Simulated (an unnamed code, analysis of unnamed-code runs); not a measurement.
# A hop of Be in Be2C (Fm-3m), charge 0, part 3 of 4

How high is the barrier when Be changes place in Be2C (Fm-3m)? The case: V_Be hop (3.1 Å), charge 0, in a cell of 48 host atoms with 1 Be taken out.

unnamed code; plane-wave PAW DFT, PBE; nudged elastic band between two relaxed defect structures.

So far: The starting structure; Relaxation of the start point, charge 0; Relaxation of the end point, charge 0.

## 4. Nudged elastic band, charge 0

3 movable images are laid between the ends on straight lines. Each image feels the true force across the path and a spring force along it. The highest image is set to climb to the top of the path.

This step: plane-wave PAW DFT, PBE; nudged elastic band between two relaxed defect structures.

Contents of q0.neb/input.yaml:

```yaml
crystal:
  lattice:
    - [-4.32839412, 4.32839412, 4.32839412]
    - [4.32839412, -4.32839412, 4.32839412]
    - [4.32839412, 4.32839412, -4.32839412]
  atoms:
    - { symbol: Be, position: [0.00156694, -0.00141179, 0.25144717] }
    - { symbol: Be, position: [0.00149344, 0.25115832, -0.00123774] }
    - { symbol: Be, position: [-0.00646426, 0.49577951, 0.74131915] }
    - { symbol: Be, position: [-0.00657448, 0.74100098, 0.49595396] }
    - { symbol: Be, position: [0.24663263, -0.00404343, -0.00377335] }
    - { symbol: Be, position: [0.24610323, 0.24316945, 0.74125188] }
    - { symbol: Be, position: [0.24606022, 0.741024, 0.24332492] }
    - { symbol: Be, position: [0.49879625, -0.00645015, 0.74868206] }
    - { symbol: Be, position: [0.4913211, 0.24314113, 0.49598313] }
    - { symbol: Be, position: [0.49146064, 0.49579021, 0.2434399] }
    - { symbol: Be, position: [0.49872992, 0.74843868, -0.00621465] }
    - { symbol: Be, position: [0.74630403, -0.00405107, 0.49654646] }
    - { symbol: Be, position: [0.74888012, 0.25120422, 0.25140677] }
    - { symbol: Be, position: [0.74640087, 0.49624368, -0.0036805] }
    - { symbol: Be, position: [0.74389415, 0.74845183, 0.74863885] }
    - { symbol: Be, position: [0.00255794, 0.00272223, 0.75248741] }
    - { symbol: Be, position: [0.02442173, 0.27406988, 0.50301484] }
    - { symbol: Be, position: [0.02447856, 0.50280212, 0.27439355] }
    - { symbol: Be, position: [0.00258362, 0.75234044, 0.00300148] }
    - { symbol: Be, position: [0.25313649, -0.00124498, 0.50303031] }
    - { symbol: Be, position: [0.25311676, 0.27405028, 0.27430866] }
    - { symbol: Be, position: [0.2531491, 0.50279028, -0.00109186] }
    - { symbol: Be, position: [0.25267507, 0.73771507, 0.73794607] }
    - { symbol: Be, position: [0.50258226, 0.00275497, 0.25247571] }
    - { symbol: Be, position: [0.50263323, 0.25225802, 0.00297164] }
    - { symbol: Be, position: [0.48819589, 0.50238349, 0.73811086] }
    - { symbol: Be, position: [0.48805904, 0.73771795, 0.50257844] }
    - { symbol: Be, position: [0.75825198, 0.00793933, 0.00813881] }
    - { symbol: Be, position: [0.7530712, 0.2522297, 0.75251745] }
    - { symbol: Be, position: [0.74901844, 0.50278195, 0.50301134] }
    - { symbol: Be, position: [0.75309878, 0.75231142, 0.25247783] }
    - { symbol: C, position: [0.00076646, 0.0011961, 0.00146042] }
    - { symbol: C, position: [0.00154853, 0.25122011, 0.74878574] }
    - { symbol: C, position: [-0.01426471, 0.49908286, 0.49933101] }
    - { symbol: C, position: [0.00160526, 0.74853558, 0.25150239] }
    - { symbol: C, position: [0.24893119, -0.00415392, 0.74860082] }
    - { symbol: C, position: [0.24941322, 0.23545514, 0.4993087] }
    - { symbol: C, position: [0.24945969, 0.49909618, 0.23564029] }
    - { symbol: C, position: [0.24893786, 0.74839118, -0.00393475] }
    - { symbol: C, position: [0.49871297, -0.00413227, 0.49884055] }
    - { symbol: C, position: [0.49888857, 0.25123673, 0.25145663] }
    - { symbol: C, position: [0.49871069, 0.49859042, -0.00397599] }
    - { symbol: C, position: [0.51343291, 0.7630955, 0.76332057] }
    - { symbol: C, position: [0.75155814, 0.0011962, 0.25064554] }
    - { symbol: C, position: [0.75155744, 0.25043931, 0.00146116] }
    - { symbol: C, position: [0.74615001, 0.49861354, 0.7486064] }
    - { symbol: C, position: [0.74616896, 0.7483881, 0.49881212] }
basis:
  ecutwfc: 420
  xc_grid: 2
hamiltonian:
  xc: pbe
kpoints:
  mp_grid: { grid: [1, 1, 1] }
scf:
  occupations: { method: fermi_dirac, width: 0.01 }
  max_iter: 80
output:
  forces: true
neb:
  images: 3
  f_tol: 0.03
  climbing: true
  initial_path: linear
  max_iterations: 45
  order_check: false
  final_atoms:
    - { symbol: Be, position: [-0.00555119, -0.00834497, 0.23798045] }
    - { symbol: Be, position: [0.24707198, 0.49689665, 0.49056455] }
[... 4 atom lines left out ...]
    - { symbol: Be, position: [0.24715766, 0.74206403, 0.2454432] }
[... 9 atom lines left out ...]
    - { symbol: Be, position: [0.00155677, 0.2512734, 0.49570774] }
    - { symbol: Be, position: [0.00110632, 0.48622827, 0.23474553] }
[... 2 atom lines left out ...]
    - { symbol: Be, position: [0.23664668, 0.25087236, 0.2348976] }
[... 5 atom lines left out ...]
    - { symbol: Be, position: [0.50663145, 0.7563534, 0.50489067] }
    - { symbol: Be, position: [0.77274078, 0.02245128, -0.00022652] }
[... 3 atom lines left out ...]
    - { symbol: C, position: [-0.00219567, -0.01608059, -0.00391872] }
[... 1 atom line left out ...]
    - { symbol: C, position: [-0.00266868, 0.49688327, 0.4928266] }
[... 2 atom lines left out ...]
    - { symbol: C, position: [0.24714856, 0.24706083, 0.49279398] }
    - { symbol: C, position: [0.26192633, 0.51163898, 0.26022636] }
[... 6 atom lines left out ...]
    - { symbol: C, position: [0.73410485, 0.24755559, -0.00390434] }
[... 1 atom line left out ...]
    - { symbol: C, position: [0.74913452, 0.74964958, 0.49817272] }
```

Run with:

```
$ dft run input.yaml --threads 4 --pin off --max-ram 7536MiB --backend cpu --events-out ev --progress --plain --runs-dir out
```

Numbers of over 12 decimals in the logs are rounded to 6 here.

Log:

```text
[...]
Warning: neb: disabling space-group detection — the band's intermediate images generally break the endpoint symmetry, so no spatial operation reduces the k-mesh or symmetrises the density, except that a semilocal band can use its path's symmetry ahead of [...]
[...]
parallel-image band execution: 3 concurrent image workers
NEB image 0
Crystal: 47 atoms, lattice volume = 324.370 Å³
Basis set: ecut = 420 eV, 6363 PW (Γ), exchange–correlation on 108×108×108 points (8 copies of the dense FFT grid, shifted against one another)
Bands: 110, of which v1, the nominal top of the filled ones, is band 63 counted from 1 (62 counted from 0)
Symmetry: 1 space group operations
k-points: 1
[...]
SCF iter   1: F=—  HF=-6896.950190 eV  |F-HF|=—  |Δ(HF+E_count)|=         —  Δρ=1.01e-2  dr2=1.98e-1  ethr=1.77e-3  ⟨swp⟩=7.0  Hψ=625  notcnv=0  defer=24
[...]
SCF iter   7: F=-6896.883758 eV  HF=-6896.883758 eV  |F-HF|=1.76e-8  |Δ(HF+E_count)|=   4.13e-8  Δρ=3.29e-6  dr2=4.29e-8  ethr=7.94e-11  ⟨swp⟩=4.0  Hψ=301  notcnv=0
SCF 1 converged in 7 iterations: F = -6896.883758 eV  dr2 = 4.29e-8
[...]
NSCF: frozen V_eff on 1 k-points
NEB image 4
SCF iter   1: F=—  HF=-6896.950319 eV  |F-HF|=—  |Δ(HF+E_count)|=         —  Δρ=1.01e-2  dr2=1.98e-1  ethr=1.77e-3  ⟨swp⟩=7.0  Hψ=625  notcnv=0  defer=22
[...]
SCF iter   7: F=-6896.883719 eV  HF=-6896.883719 eV  |F-HF|=1.90e-8  |Δ(HF+E_count)|=   3.22e-8  Δρ=3.37e-6  dr2=4.58e-8  ethr=7.94e-11  ⟨swp⟩=4.0  Hψ=301  notcnv=0
SCF 2 converged in 7 iterations: F = -6896.883719 eV  dr2 = 4.58e-8
[...]
NEB end point (image 0): max|allowed force component| = 1.046e-2 eV/Å (the criterion of neb.relax_end_points is 1.000e-2)
NEB end point (image 4): max|allowed force component| = 1.278e-2 eV/Å (the criterion of neb.relax_end_points is 1.000e-2)
NEB image 1
SCF iter   1: F=—  HF=-6892.502575 eV  |F-HF|=—  |Δ(HF+E_count)|=         —  Δρ=1.04e-2  dr2=2.41e-1  ethr=1.77e-3  ⟨swp⟩=9.0  Hψ=697  notcnv=0  defer=16
[...]
SCF iter   7: F=-6892.415589 eV  HF=-6892.415589 eV  |F-HF|=1.52e-8  |Δ(HF+E_count)|=   6.55e-8  Δρ=5.16e-6  dr2=6.40e-8  ethr=7.94e-11  ⟨swp⟩=3.0  Hψ=306  notcnv=0
SCF 3 converged in 7 iterations: F = -6892.415589 eV  dr2 = 6.40e-8
NEB image 2
SCF iter   1: F=—  HF=-6883.661243 eV  |F-HF|=—  |Δ(HF+E_count)|=         —  Δρ=1.16e-2  dr2=4.18e-1  ethr=1.77e-3  ⟨swp⟩=10.0  Hψ=771  notcnv=0  defer=21
[...]
SCF iter   8: F=-6883.512583 eV  HF=-6883.512583 eV  |F-HF|=1.27e-8  |Δ(HF+E_count)|=   5.80e-8  Δρ=2.94e-6  dr2=3.55e-8  ethr=7.94e-11  ⟨swp⟩=4.0  Hψ=291  notcnv=0
SCF 4 converged in 8 iterations: F = -6883.512583 eV  dr2 = 3.55e-8
NEB image 3
SCF iter   1: F=—  HF=-6892.038532 eV  |F-HF|=—  |Δ(HF+E_count)|=         —  Δρ=1.03e-2  dr2=2.54e-1  ethr=1.77e-3  ⟨swp⟩=8.0  Hψ=703  notcnv=0  defer=19
[...]
SCF iter   8: F=-6891.954927 eV  HF=-6891.954927 eV  |F-HF|=3.05e-9  |Δ(HF+E_count)|=   1.35e-8  Δρ=2.18e-6  dr2=1.41e-8  ethr=7.94e-11  ⟨swp⟩=4.0  Hψ=287  notcnv=0
SCF 5 converged in 8 iterations: F = -6891.954927 eV  dr2 = 1.41e-8
NEB iter   1: max|band force component| = 3.342e1 eV/Å  barrier→ = 13.3712 eV  barrier← = 13.3711 eV  Δτ_max = 0.1982 Å  (37 SCF iters)
NEB image 1
[...]
iter 1 solved again at ethr=3.66e-4 eV; its pass at ethr=3.10e-3 eV (dr2=4.61e-1 eV) is discarded
[...]
SCF iter   8: F=-6894.272472 eV  HF=-6894.272472 eV  |F-HF|=5.23e-10  |Δ(HF+E_count)|=   3.93e-8  Δρ=2.88e-6  dr2=2.85e-8  ethr=7.94e-11  ⟨swp⟩=4.0  Hψ=299  notcnv=0
SCF 6 converged in 8 iterations: F = -6894.272472 eV  dr2 = 2.85e-8
NEB image 2
[...]
SCF iter   8: F=-6890.305393 eV  HF=-6890.305393 eV  |F-HF|=1.09e-9  |Δ(HF+E_count)|=   9.28e-8  Δρ=4.58e-6  dr2=7.01e-8  ethr=7.94e-11  ⟨swp⟩=4.0  Hψ=302  notcnv=0
SCF 7 converged in 8 iterations: F = -6890.305393 eV  dr2 = 7.01e-8
NEB image 3
[...]
SCF iter   8: F=-6894.045778 eV  HF=-6894.045778 eV  |F-HF|=5.58e-9  |Δ(HF+E_count)|=   3.61e-9  Δρ=2.34e-6  dr2=2.15e-8  ethr=7.94e-11  ⟨swp⟩=4.0  Hψ=261  notcnv=0
SCF 8 converged in 8 iterations: F = -6894.045778 eV  dr2 = 2.15e-8
NEB iter   2: max|band force component| = 1.269e1 eV/Å  barrier→ = 6.5784 eV  barrier← = 6.5783 eV  Δτ_max = 0.1955 Å  (24 SCF iters)
NEB image 1
[...]
SCF iter   8: F=-6895.202218 eV  HF=-6895.202218 eV  |F-HF|=3.05e-9  |Δ(HF+E_count)|=   2.88e-8  Δρ=1.87e-6  dr2=1.06e-8  ethr=7.94e-11  ⟨swp⟩=4.0  Hψ=279  notcnv=0
SCF 9 converged in 8 iterations: F = -6895.202218 eV  dr2 = 1.06e-8
NEB image 2
[...]
SCF iter   8: F=-6892.986454 eV  HF=-6892.986454 eV  |F-HF|=3.64e-9  |Δ(HF+E_count)|=   2.18e-8  Δρ=2.92e-6  dr2=2.75e-8  ethr=7.94e-11  ⟨swp⟩=4.0  Hψ=300  notcnv=0
SCF 10 converged in 8 iterations: F = -6892.986454 eV  dr2 = 2.75e-8
NEB image 3
[...]
SCF iter   8: F=-6895.042496 eV  HF=-6895.042496 eV  |F-HF|=2.43e-9  |Δ(HF+E_count)|=   7.61e-9  Δρ=1.79e-6  dr2=1.22e-8  ethr=7.94e-11  ⟨swp⟩=4.0  Hψ=259  notcnv=0
SCF 11 converged in 8 iterations: F = -6895.042496 eV  dr2 = 1.22e-8
NEB iter   3: max|band force component| = 6.395e0 eV/Å  barrier→ = 3.8973 eV  barrier← = 3.8973 eV  Δτ_max = 0.1008 Å  (24 SCF iters)
[... from here on, the SCF cycles and remarks between the steps are left out ...]
NEB iter   4: max|band force component| = 2.957e0 eV/Å  barrier→ = 3.2503 eV  barrier← = 3.2503 eV  Δτ_max = 0.0701 Å  (21 SCF iters)
NEB iter   5: max|band force component| = 1.345e0 eV/Å  barrier→ = 3.0223 eV  barrier← = 3.0223 eV  Δτ_max = 0.0642 Å  (20 SCF iters)
NEB iter   6: max|band force component| = 5.054e-1 eV/Å  barrier→ = 2.9201 eV  barrier← = 2.9200 eV  Δτ_max = 0.0461 Å  (20 SCF iters)
NEB iter   7: max|band force component| = 1.851e-1 eV/Å  barrier→ = 2.8811 eV  barrier← = 2.8810 eV  CI = image 2  Δτ_max = 0.1951 Å  (20 SCF iters)
NEB iter   8: max|band force component| = 2.352e0 eV/Å  barrier→ = 5.1177 eV  barrier← = 5.1177 eV  CI = image 1  Δτ_max = 0.0997 Å  (20 SCF iters)
NEB iter   9: max|band force component| = 2.655e0 eV/Å  barrier→ = 3.3316 eV  barrier← = 3.3315 eV  CI = image 1  Δτ_max = 0.1848 Å  (20 SCF iters)
NEB iter  10: max|band force component| = 1.405e0 eV/Å  barrier→ = 2.8342 eV  barrier← = 2.8342 eV  CI = image 2  Δτ_max = 0.1672 Å  (21 SCF iters)
NEB iter  11: max|band force component| = 1.983e-1 eV/Å  barrier→ = 2.8760 eV  barrier← = 2.8759 eV  CI = image 2  Δτ_max = 0.0076 Å  (20 SCF iters)
NEB iter  12: max|band force component| = 5.775e-2 eV/Å  barrier→ = 2.8749 eV  barrier← = 2.8748 eV  CI = image 2  Δτ_max = 0.0048 Å  (15 SCF iters)
NEB image 1
[...]
SCF iter   5: F=-6895.371559 eV  HF=-6895.371559 eV  |F-HF|=5.23e-8  |Δ(HF+E_count)|=   8.95e-8  Δρ=5.23e-6  dr2=9.28e-8  ethr=7.94e-11  ⟨swp⟩=2.0  Hψ=351  notcnv=0
SCF 39 converged in 5 iterations: F = -6895.371559 eV  dr2 = 9.28e-8
NEB image 2
[...]
SCF iter   5: F=-6894.009173 eV  HF=-6894.009173 eV  |F-HF|=1.42e-8  |Δ(HF+E_count)|=   3.50e-8  Δρ=2.41e-6  dr2=2.12e-8  ethr=7.94e-11  ⟨swp⟩=4.0  Hψ=259  notcnv=0
SCF 40 converged in 5 iterations: F = -6894.009173 eV  dr2 = 2.12e-8
NEB image 3
[...]
SCF iter   4: F=-6895.276008 eV  HF=-6895.276008 eV  |F-HF|=1.06e-8  |Δ(HF+E_count)|=   2.05e-7  Δρ=3.54e-6  dr2=3.25e-8  ethr=7.94e-11  ⟨swp⟩=3.0  Hψ=337  notcnv=0
SCF 41 converged in 4 iterations: F = -6895.276008 eV  dr2 = 3.25e-8
NEB image 1
[...]
NEB image 3
[...]
NEB image 2
[...]
the band table was solved once a step of the walk had ended and its energy, with any forces and stress, was formed, with the checks that follow a solve (467 applications of the Hamiltonian). They found nothing against the state; [...]
NEB iter  13: max|band force component| = 2.025e-2 eV/Å  barrier→ = 2.8746 eV  barrier← = 2.8745 eV  CI = image 2  Δτ_max = 0.0000 Å  (14 SCF iters)
SCF converged after 5 iterations
Free energy (F): -6894.009173 eV
[...]
Internal energy: -6894.009166 eV  (E = F + TS)
E sigma→0 (E₀):  -6894.009169 eV
Entropy (-TS):   -0.000007 eV (-0.000 meV/atom)
Fermi energy:    9.437511 eV
[...]
--- Forces (eV/Å), atoms counted from 1 ---
  atom   1  Be    -0.00305899     0.00204323    -0.00282582
  atom   2  Be    -0.00077713    -0.00041246     0.00009849
  [... 14 atoms left out ...]
  atom  17  Be     0.00150944     0.00145127     0.00183029
  atom  18  Be    -0.00300140     0.00304253     0.00309922
  [... 2 atoms left out ...]
  atom  21  Be     0.00292870    -0.00286707     0.00293177
  [... 5 atoms left out ...]
  atom  27  Be    -0.00035967    -0.00032534    -0.00379359
  [... 4 atoms left out ...]
  atom  32  C      0.00251485    -0.00046457     0.00029078
  [... 1 atom left out ...]
  atom  34  C     -0.00113465    -0.00162549    -0.00041264
  [... 2 atoms left out ...]
  atom  37  C     -0.00166911    -0.00137681    -0.00034986
  atom  38  C     -0.00059347    -0.00078473     0.00050182
  [... 6 atoms left out ...]
  atom  45  C     -0.00048934     0.00228395     0.00023316
  [... 2 atoms left out ...]
  max |Σ_I F_I| component: 3.86e-5 eV/Å
--- Band table (eV) ---
[...]
this run last wrote the band of iteration 13 to <dir>
--- NEB band (5 images, 13 band iterations, 276 SCF iterations) ---
  forward barrier  = 2.874585 eV
  backward barrier = 2.874546 eV
  lagrangian_above_aufbau_ev (what the smearing adds, to first order; not taken off the barriers): saddle image -0.000001 eV, end points -0.000002 and -0.000002 eV
  climbing image's point = of an order that was not read
  energies are F+E_penalty+E_count in eV, relative to image 0
  image     s (Å)  Δ vs image 0  max|band force component| (eV/Å)
      0    0.0000      0.000000                                 —
      1    0.9352      1.512199                          2.025e-2
  *   2    1.8705      2.874585                          4.632e-3
      3    2.7655      1.607750                          4.879e-3
      4    3.6606      0.000039                                 —
  climbing-image geometry (image 2):
  cell:  # Å, volume = 324.3698 Å³
    - [-4.32839412, 4.32839412, 4.32839412]
    - [4.32839412, -4.32839412, 4.32839412]
    - [4.32839412, 4.32839412, -4.32839412]
  atoms:
    - { symbol: Be, position: [-0.000364, -0.006948, 0.248374] }
    - { symbol: Be, position: [0.045528, 0.295242, 0.248408] }
    - { symbol: Be, position: [-0.003385, 0.495797, 0.743211] }
    - { symbol: Be, position: [-0.002476, 0.752812, 0.504986] }
    - { symbol: Be, position: [0.246504, -0.009504, -0.008321] }
    - { symbol: Be, position: [0.246094, 0.246318, 0.743212] }
    - { symbol: Be, position: [0.253704, 0.743902, 0.248476] }
    - { symbol: Be, position: [0.501799, 0.001040, 0.753665] }
    - { symbol: Be, position: [0.503105, 0.247226, 0.504984] }
    - { symbol: Be, position: [0.494200, 0.503408, 0.248476] }
    - { symbol: Be, position: [0.496544, 0.746247, -0.005738] }
    - { symbol: Be, position: [0.750641, 0.000344, 0.502559] }
    - { symbol: Be, position: [0.743342, 0.249336, 0.248374] }
    - { symbol: Be, position: [0.740792, 0.496208, -0.008323] }
    - { symbol: Be, position: [0.751336, 0.751500, 0.753664] }
    - { symbol: Be, position: [0.005225, 0.024469, 0.769477] }
    - { symbol: Be, position: [0.015603, 0.265304, 0.504198] }
    - { symbol: Be, position: [0.002421, 0.522950, 0.247760] }
    - { symbol: Be, position: [0.003151, 0.750553, -0.001019] }
    - { symbol: Be, position: [0.252267, -0.000315, 0.497216] }
    - { symbol: Be, position: [0.273240, 0.252131, 0.247760] }
    - { symbol: Be, position: [0.239729, 0.489433, -0.008038] }
    - { symbol: Be, position: [0.253424, 0.733140, 0.726324] }
    - { symbol: Be, position: [0.502558, -0.000791, 0.248095] }
    - { symbol: Be, position: [0.500850, 0.252854, -0.001017] }
    - { symbol: Be, position: [0.483434, 0.503127, 0.726322] }
    - { symbol: Be, position: [0.495828, 0.745532, 0.504208] }
    - { symbol: Be, position: [0.759613, 0.009314, -0.008123] }
    - { symbol: Be, position: [0.774764, 0.254929, 0.769476] }
    - { symbol: Be, position: [0.749980, 0.501969, 0.497214] }
    - { symbol: Be, position: [0.749506, 0.752262, 0.248095] }
    - { symbol: C, position: [0.005722, -0.002503, 0.007449] }
    - { symbol: C, position: [0.002268, 0.251971, 0.735201] }
    - { symbol: C, position: [-0.011348, 0.496193, 0.489099] }
    - { symbol: C, position: [-0.000525, 0.751104, 0.248187] }
    - { symbol: C, position: [0.251525, 0.001241, 0.748174] }
    - { symbol: C, position: [0.246494, 0.238355, 0.489106] }
    - { symbol: C, position: [0.252061, 0.501763, 0.248356] }
    - { symbol: C, position: [0.248263, 0.744419, -0.004409] }
    - { symbol: C, position: [0.500985, -0.002762, 0.501076] }
    - { symbol: C, position: [0.501396, 0.249176, 0.248187] }
    - { symbol: C, position: [0.494718, 0.497965, -0.004410] }
    - { symbol: C, position: [0.515409, 0.765112, 0.761340] }
    - { symbol: C, position: [0.751585, 0.001288, 0.248237] }
    - { symbol: C, position: [0.747800, 0.255428, 0.007456] }
    - { symbol: C, position: [0.751539, 0.501225, 0.748173] }
    - { symbol: C, position: [0.747537, 0.750688, 0.501077] }
```

Run time: 57 s. Hardware: 4 threads of Arm Neoverse V1, shared host; peak memory 0.85 GiB; 2.8 min of CPU time.

The column dr2 measures how far the density is from self-consistency, as an energy; F and HF (Harris–Foulkes) agree once it is small.

Images along the path:

```tsv
image	path (Å)	energy (eV)	Be2: x, y, z (Å)
0	0.000	0.0000	1.075, -1.086, 1.099
1	0.935	1.5122	1.566, -0.595, 0.705
2	1.870	2.8746	2.156, -0.006, 0.400
3	2.766	1.6078	2.721, 0.559, 0.685
4	3.661	0.0000	3.205, 1.042, 1.097
```

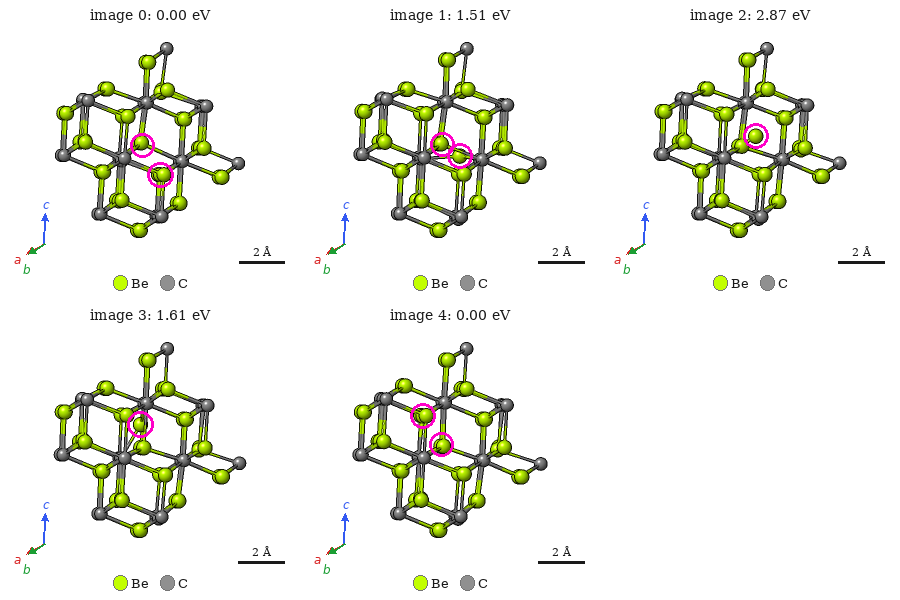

Images along the path; Be2 is ringed. A ring with no atom in it marks the middle of the ideal hop.

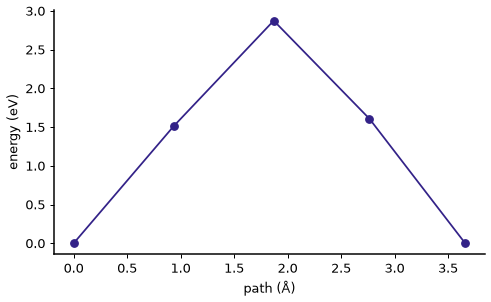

Energy along the path.

Numbers from this step:

* free energy: -6894.0092 eV
* barrier forward: 2.875 eV
* barrier backward: 2.875 eV
* end less start: 3.90e-5 eV
* hop length: 3.010 Å

Track of the atom that was set to move:

```tsv
image	x (Å)	y (Å)	z (Å)	nearest neighbour	distance (Å)
0	1.075	-1.086	1.099	C	1.833
1	1.566	-0.595	0.705	C	1.706
2	2.156	-0.006	0.4	C	1.788
3	2.721	0.559	0.685	C	1.707
4	3.205	1.042	1.097	C	1.804
```

The band met its tolerance of 0.03 eV/Å after 13 iterations, with image 2 on top (the start counts as 0). Be2, which moves farthest between the ends, has 4 C at 1.83 to 1.88 Å nearest at the start and 1 C at 1.79 Å and 2 Be at 1.84 Å at the top.

(Continued in part 4 of 4.)

[Logs are printed without paths, hosts, clocks, repeated set-up lines and the standing remarks that a program may print on its own settings, such as how far it seeks lower states.]

[Hosts, paths, dates, database ids (printed as entryN), source tags and the programs' standing remarks are cut or masked in the printed files.]
